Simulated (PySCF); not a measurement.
**Energy and gradient calculation, with input and output: WH$_{2}$O$_{4}$**

WH$_{2}$O$_{4}$, computed with r2SCAN/def2-SVP, RKS, core potentials def2-svp (PySCF 2.14.0).

The geometry comes from this level: PBE0-D4/def2-TZVP. Figures and captions count atoms from 1; the log counts them from 0 in places.

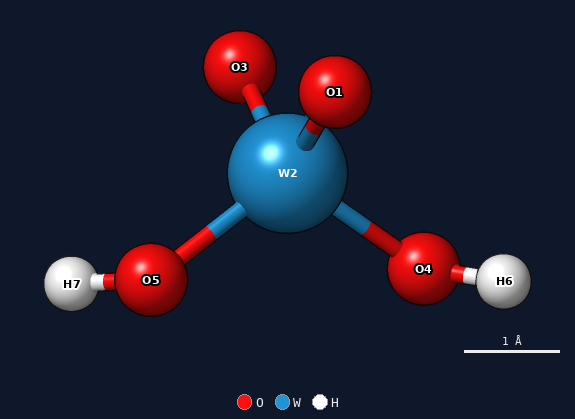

Fig. 1: The structure as given in the input (ball-and-stick view, seen on its broad side; atoms are numbered from 1 in the order of the input). Sticks mark near contacts.

## Results in brief

- outcome: converged
- total energy: −369.049686 hartree
- basis functions: 98
- largest force: 0.798 eV/Å
- HOMO: −7.61 eV
- LUMO: −2.18 eV
- dipole moment: 2.99 D
- hardware: 1 thread of Arm Neoverse V2, 24 GiB of memory available, shared host
- wall time: 71 s
- peak memory: 0.97 GiB

## Input file (run.py)
```python
from pyscf import gto, dft

mol = gto.M(
    atom='start.xyz',
    ecp={'W': 'def2-svp'},
    max_memory=1860,
    charge=0,
    basis='def2-svp',
    verbose=4,
)

mf = dft.RKS(mol)
mf.xc = 'r2scan'
mf.conv_tol = 1e-10
mf.grids.level = 5
mf.kernel()
if not mf.converged:
    mf = mf.newton().run(mf.mo_coeff, mf.mo_occ)

energy = mf.e_tot
print('E(%s) = %.9f' % ('R2SCAN', energy))
grad = mf.nuc_grad_method().kernel()
dip = mf.dip_moment()
pop, q = mf.mulliken_pop()
```

## File start.xyz
```
7

O     -1.405490     1.320440     0.101460
W     -0.074460     0.262990     0.223380
O      0.838560     0.682730     1.599940
O     -0.678990    -1.507810     0.417510
O      0.980910     0.441080    -1.323670
H     -1.588940    -1.793310     0.309900
H      1.928400     0.593870    -1.328530
```

Launch command:
```bash
OMP_NUM_THREADS=1 python run.py
```

## What the program printed
```
PySCF version 2.14.0

[INPUT] num. atoms = 7
[INPUT] num. electrons = 48
[INPUT] charge = 0
[INPUT] spin (= nelec alpha-beta = 2S) = 0
[INPUT] symmetry False subgroup None
[INPUT] Mole.unit = angstrom
[INPUT] Symbol           X                Y                Z      unit          X                Y                Z       unit  Magmom
[INPUT]  1 O     -1.405490000000   1.320440000000   0.101460000000 AA   -2.655991170815   2.495269963921   0.191731612598 Bohr   0.0
[INPUT]  2 W     -0.074460000000   0.262990000000   0.223380000000 AA   -0.140709007235   0.496979073499   0.422127021705 Bohr   0.0
[INPUT]  3 O      0.838560000000   0.682730000000   1.599940000000 AA    1.584648739015   1.290172717024   3.023448415737 Bohr   0.0
[INPUT]  4 O     -0.678990000000  -1.507810000000   0.417510000000 AA   -1.283105141318  -2.849347947880   0.788979554267 Bohr   0.0
[INPUT]  5 O      0.980910000000   0.441080000000  -1.323670000000 AA    1.853651252847   0.833520399023  -2.501373779303 Bohr   0.0
[INPUT]  6 H     -1.588940000000  -1.793310000000   0.309900000000 AA   -3.002661428366  -3.388864756444   0.585626126003 Bohr   0.0
[INPUT]  7 H      1.928400000000   0.593870000000  -1.328530000000 AA    3.644147858611   1.122251653595  -2.510557848268 Bohr   0.0

nuclear repulsion = 223.985925071938
number of shells = 42
number of NR pGTOs = 167
number of NR cGTOs = 98
basis = def2-svp
ecp = {'W': 'def2-svp'}

******** <class 'pyscf.dft.rks.RKS'> ********
method = RKS
initial guess = minao
damping factor = 0
level_shift factor = 0
DIIS = <class 'pyscf.scf.diis.CDIIS'>
diis_start_cycle = 1
diis_space = 8
diis_damp = 0
SCF conv_tol = 1e-10
SCF conv_tol_grad = None
SCF max_cycles = 50
direct_scf = True
direct_scf_tol = 1e-13
XC library pyscf.dft.libxc version 7.0.0
    S. Lehtola, C. Steigemann, M. J.T. Oliveira, and M. A.L. Marques.,  SoftwareX 7, 1–5 (2018)
XC functionals = r2scan
    J. W. Furness, A. D. Kaplan, J. Ning, J. P. Perdew, and J. Sun.,  J. Phys. Chem. Lett. 11, 8208-8215 (2020)
    J. W. Furness, A. D. Kaplan, J. Ning, J. P. Perdew, and J. Sun.,  J. Phys. Chem. Lett. 11, 9248-9248 (2020)
    J. W. Furness, A. D. Kaplan, J. Ning, J. P. Perdew, and J. Sun.,  J. Phys. Chem. Lett. 11, 8208-8215 (2020)
    J. W. Furness, A. D. Kaplan, J. Ning, J. P. Perdew, and J. Sun.,  J. Phys. Chem. Lett. 11, 9248-9248 (2020)
radial grids:
    Treutler-Ahlrichs [JCP 102, 346 (1995); DOI:10.1063/1.469408] (M4) radial grids

becke partition: Becke, JCP 88, 2547 (1988); DOI:10.1063/1.454033
pruning grids: <function nwchem_prune>
grids dens level: 5
symmetrized grids: False
atomic radii adjust function: <function treutler_atomic_radii_adjust>
small_rho_cutoff = 0
Set gradient conv threshold to 1e-05
Initial guess from minao.
tot grids = 270352
init E= -356.690750373724
  HOMO = -0.629735535672958  LUMO = -0.325737395414109  gap/eV = 8.27221
cycle= 1 E= -368.3374922943  delta_E= -11.6  |g|= 1.91  |ddm|= 7.36
  HOMO = -0.0417306850469502  LUMO = -0.0289077448314328  gap/eV = 0.34893
cycle= 2 E= -360.737778964316  delta_E=  7.6  |g|=  5.7  |ddm|= 5.57
  HOMO = -0.170973691057956  LUMO = 0.00335281260688447  gap/eV = 4.74367
cycle= 3 E= -368.597802913322  delta_E= -7.86  |g|= 1.44  |ddm|= 5.12
  HOMO = -0.243374523667949  LUMO = -0.0560420284826247  gap/eV = 5.09758
cycle= 4 E= -368.989990724496  delta_E= -0.392  |g|= 0.54  |ddm|= 1.38
  HOMO = -0.304812311196232  LUMO = -0.108007196943151  gap/eV = 5.35534
cycle= 5 E= -369.040141417209  delta_E= -0.0502  |g|= 0.198  |ddm|= 0.557
  HOMO = -0.27631881585441  LUMO = -0.079380982194855  gap/eV = 5.35895
cycle= 6 E= -369.049377633641  delta_E= -0.00924  |g|= 0.0352  |ddm|= 0.211
  HOMO = -0.279538624496173  LUMO = -0.0804759481696547  gap/eV = 5.41677
cycle= 7 E= -369.049673128954  delta_E= -0.000295  |g|= 0.00813  |ddm|= 0.033
  HOMO = -0.279619430644608  LUMO = -0.0803029863408658  gap/eV = 5.42368
cycle= 8 E= -369.049685184245  delta_E= -1.21e-05  |g|= 0.00196  |ddm|= 0.00499
  HOMO = -0.279608419149252  LUMO = -0.0802795670760072  gap/eV = 5.42401
cycle= 9 E= -369.049685195663  delta_E= -1.14e-08  |g|= 0.0019  |ddm|= 0.002
  HOMO = -0.279622714877075  LUMO = -0.080270196583585  gap/eV = 5.42466
cycle= 10 E= -369.049685742347  delta_E= -5.47e-07  |g|= 0.000961  |ddm|= 0.00185
  HOMO = -0.279636445802204  LUMO = -0.080265324390519  gap/eV = 5.42516
cycle= 11 E= -369.049685940678  delta_E= -1.98e-07  |g|= 6.22e-05  |ddm|= 0.00071
  HOMO = -0.279639400601667  LUMO = -0.0802665519231636  gap/eV = 5.42521
cycle= 12 E= -369.04968594112  delta_E= -4.42e-10  |g|= 4.27e-05  |ddm|= 6.42e-05
  HOMO = -0.279638410147697  LUMO = -0.0802659333616978  gap/eV = 5.42520
cycle= 13 E= -369.049685941428  delta_E= -3.08e-10  |g|= 1.83e-05  |ddm|= 4.08e-05
  HOMO = -0.279639874153293  LUMO = -0.0802666561214505  gap/eV = 5.42522
cycle= 14 E= -369.049685941499  delta_E= -7.11e-11  |g|= 9.85e-07  |ddm|= 1.47e-05
  HOMO = -0.279639554108645  LUMO = -0.0802666335111338  gap/eV = 5.42521
```

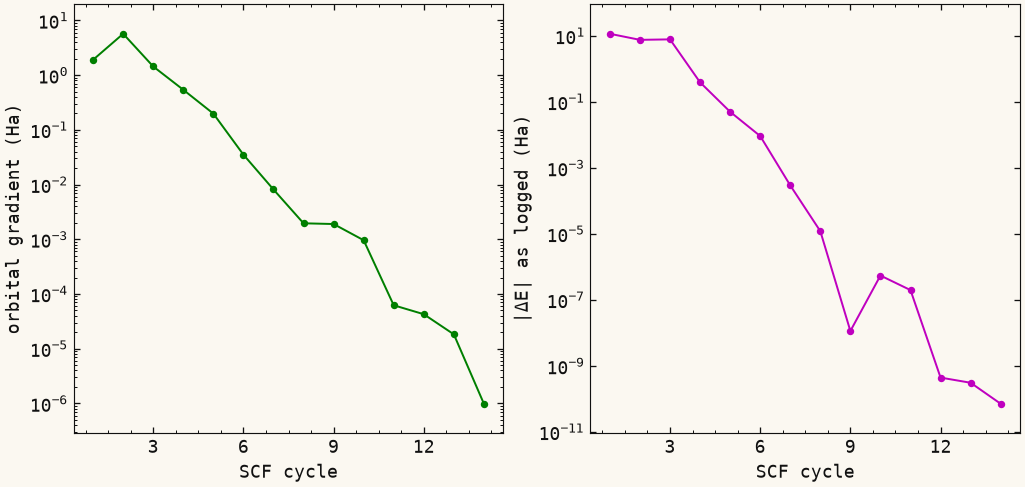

Fig. 2: Convergence of the self-consistent field: orbital gradient and size of the energy change against the SCF cycle. The residual comes down, with one marked jump up, by a factor of about 3, at step 2.

```
Extra cycle  E= -369.049685941496  delta_E= 2.84e-12  |g|= 3.77e-06  |ddm|= 3.44e-06
converged SCF energy = -369.049685941496
E(R2SCAN) = -369.049685941

******** <class 'pyscf.grad.rks.Gradients'> for <class 'pyscf.dft.rks.RKS'> ********
unit = Eh/Bohr
grid_response = False
--------------- RKS gradients ---------------
         x                y                z
0 O     0.0118313832    -0.0099610192     0.0000058919
1 W    -0.0028033851     0.0098765419     0.0084053208
2 O    -0.0076802091    -0.0048290470    -0.0126016765
3 O    -0.0031583920     0.0030593730    -0.0017507660
4 O     0.0023747052    -0.0003146645     0.0040817280
5 H     0.0068518213     0.0034881647     0.0004682334
6 H    -0.0074606185    -0.0013260574     0.0013661778
----------------------------------------------
Dipole moment(X, Y, Z, Debye):  0.63051, -2.22867, -1.89238
 ** Mulliken pop  **
pop of  0 O 1s            1.98967
pop of  0 O 2s            1.11857
pop of  0 O 3s            0.78825
pop of  0 O 2px           0.90671
pop of  0 O 2py           0.92709
pop of  0 O 2pz           0.92847
pop of  0 O 3px           0.50595
pop of  0 O 3py           0.56372
pop of  0 O 3pz           0.63470
pop of  0 O 3dxy          0.00348
pop of  0 O 3dyz          0.00145
pop of  0 O 3dz^2         0.00123
pop of  0 O 3dxz          0.00215
pop of  0 O 3dx2-y2       0.00361
pop of  1 W 5s            0.04204
pop of  1 W 6s           -0.36239
pop of  1 W 7s            1.87968
pop of  1 W 8s            0.49575
pop of  1 W 9s            0.32454
pop of  1 W 10s          -0.00041
pop of  1 W 5px           1.86862
pop of  1 W 5py           1.87310
pop of  1 W 5pz           1.87119
pop of  1 W 6px           0.17166
pop of  1 W 6py           0.17018
pop of  1 W 6pz           0.16936
pop of  1 W 7px           0.07807
pop of  1 W 7py           0.07057
pop of  1 W 7pz           0.07098
pop of  1 W 5dxy          0.72950
pop of  1 W 5dyz          0.64244
pop of  1 W 5dz^2         0.67633
pop of  1 W 5dxz          0.71902
pop of  1 W 5dx2-y2       0.63856
pop of  1 W 6dxy          0.08622
pop of  1 W 6dyz          0.11095
pop of  1 W 6dz^2         0.09033
pop of  1 W 6dxz          0.08219
pop of  1 W 6dx2-y2       0.11491
pop of  1 W 5f-3          0.02914
pop of  1 W 5f-2          0.03963
pop of  1 W 5f-1          0.02347
pop of  1 W 5f+0          0.03815
pop of  1 W 5f+1          0.03478
pop of  1 W 5f+2          0.02716
pop of  1 W 5f+3          0.03606
pop of  2 O 1s            1.98967
pop of  2 O 2s            1.11857
pop of  2 O 3s            0.78825
pop of  2 O 2px           0.89839
pop of  2 O 2py           0.93052
pop of  2 O 2pz           0.93336
pop of  2 O 3px           0.56383
pop of  2 O 3py           0.62601
pop of  2 O 3pz           0.51453
pop of  2 O 3dxy          0.00127
pop of  2 O 3dyz          0.00252
pop of  2 O 3dz^2         0.00354
pop of  2 O 3dxz          0.00337
pop of  2 O 3dx2-y2       0.00123
pop of  3 O 1s            1.98876
pop of  3 O 2s            1.07424
pop of  3 O 3s            0.69564
pop of  3 O 2px           0.88022
pop of  3 O 2py           0.96379
pop of  3 O 2pz           1.02210
pop of  3 O 3px           0.48610
pop of  3 O 3py           0.60100
pop of  3 O 3pz           0.72840
pop of  3 O 3dxy          0.00126
pop of  3 O 3dyz          0.00115
pop of  3 O 3dz^2         0.00120
pop of  3 O 3dxz          0.00051
pop of  3 O 3dx2-y2       0.00327
pop of  4 O 1s            1.98876
pop of  4 O 2s            1.07425
pop of  4 O 3s            0.69564
pop of  4 O 2px           0.85690
pop of  4 O 2py           1.01511
pop of  4 O 2pz           0.99410
pop of  4 O 3px           0.43730
pop of  4 O 3py           0.72321
pop of  4 O 3pz           0.65497
pop of  4 O 3dxy          0.00039
pop of  4 O 3dyz          0.00121
pop of  4 O 3dz^2         0.00242
pop of  4 O 3dxz          0.00146
pop of  4 O 3dx2-y2       0.00191
pop of  5 H 1s            0.65682
pop of  5 H 2s            0.03026
pop of  5 H 2px           0.03335
pop of  5 H 2py           0.01826
pop of  5 H 2pz           0.01773
pop of  6 H 1s            0.65682
pop of  6 H 2s            0.03026
pop of  6 H 2px           0.03435
pop of  6 H 2py           0.01780
pop of  6 H 2pz           0.01719
 ** Mulliken atomic charges  **
charge of    0O =     -0.37505
charge of    1W =      1.15821
charge of    2O =     -0.37506
charge of    3O =     -0.44765
charge of    4O =     -0.44763
charge of    5H =      0.24359
charge of    6H =      0.24359
```

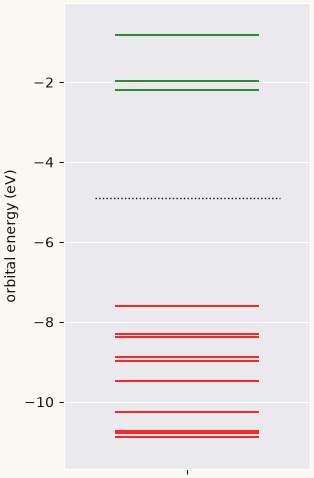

Fig. 3: Orbital energies near the frontier; the dotted line parts filled from empty levels, and levels within 0.02 eV of each other stand side by side. Highest filled −7.61 eV, lowest empty −2.18 eV, 5.43 eV apart.
